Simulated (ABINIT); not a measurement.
# Electron bands of SrTiO₃

Tausonite (SrTiO₃) in the cubic space group Pm3̄m, with a = 3.905 Å. The bands below were computed with PBEsol in ABINIT (a plane-wave cutoff of 1034 eV). Dots are the computed points. Zero is the top of the valence band.

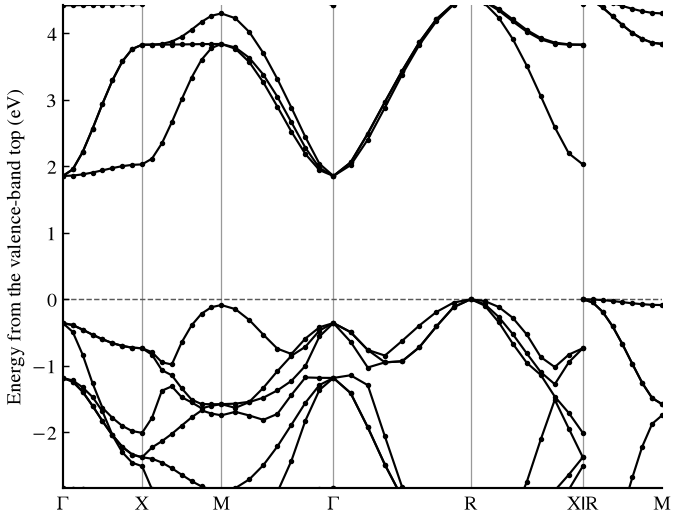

On the lines shown, the highest filled state is at R, the lowest empty one at Γ. That makes an indirect gap of 1.85 eV. Vertical transitions start at 2.21 eV, at Γ. Gaps from PBEsol tend to fall short of measured ones, often by a third or more.

Wall times in the study that this comes from, which may hold more runs than are used here (ABINIT, PBEsol, SrTiO3, 5 atoms, cutoff 38 Ha), all on 4 MPI ranks of Arm Neoverse V2, shared host:

| run | k-mesh | wall time |
| --- | --- | --- |
| SCF | 6×6×6 | 32 s |
| bands | – | 34 s |

Each time is that of one step. Some steps read the files of earlier runs, which need not all be listed here.
